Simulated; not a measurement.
# MnH₂O₂: which moments are parallel?

MnH₂O₂, triclinic, space group P1 (No. 1). Collinear spins, LDA+U. Red arrows stand for moments up, blue ones for moments down; the arrows' direction in space is only a way to draw them. Other atoms are drawn small. Thin lines mark a cell that repeats in the calculation.

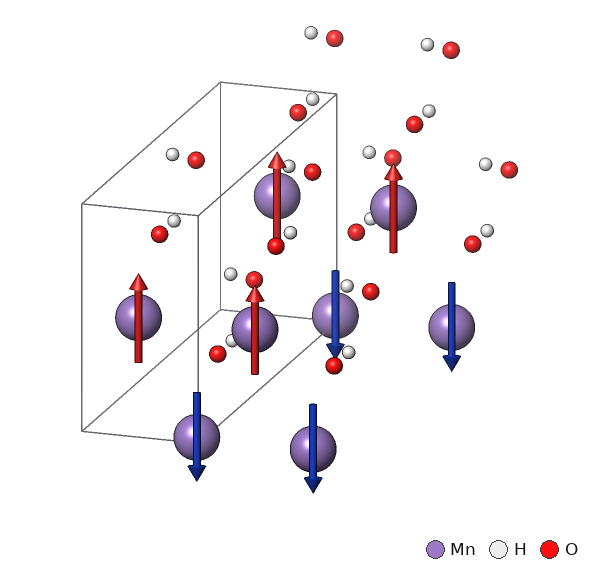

The Mn atoms carry 4.26 μB each, as the program attributes them to the atoms. Counted once each, as many moments point up as down, so the order is antiferromagnetic; the picture shows some atoms more than once. Seen from any one Mn atom, of the 6 Mn at 3.37 Å, 2 are parallel and 4 antiparallel; both Mn at 5.01 Å are antiparallel; both Mn at 5.65 Å are parallel. One run doesn't tell whether another order has a lower energy.

Cost of the run (SCF, LDA+U, spin-polarised, MnH2O2, 10 atoms, k-mesh 7×8×5, cutoff 420 eV): 22 s of wall time on 4 threads of Arm Neoverse V1, shared host.
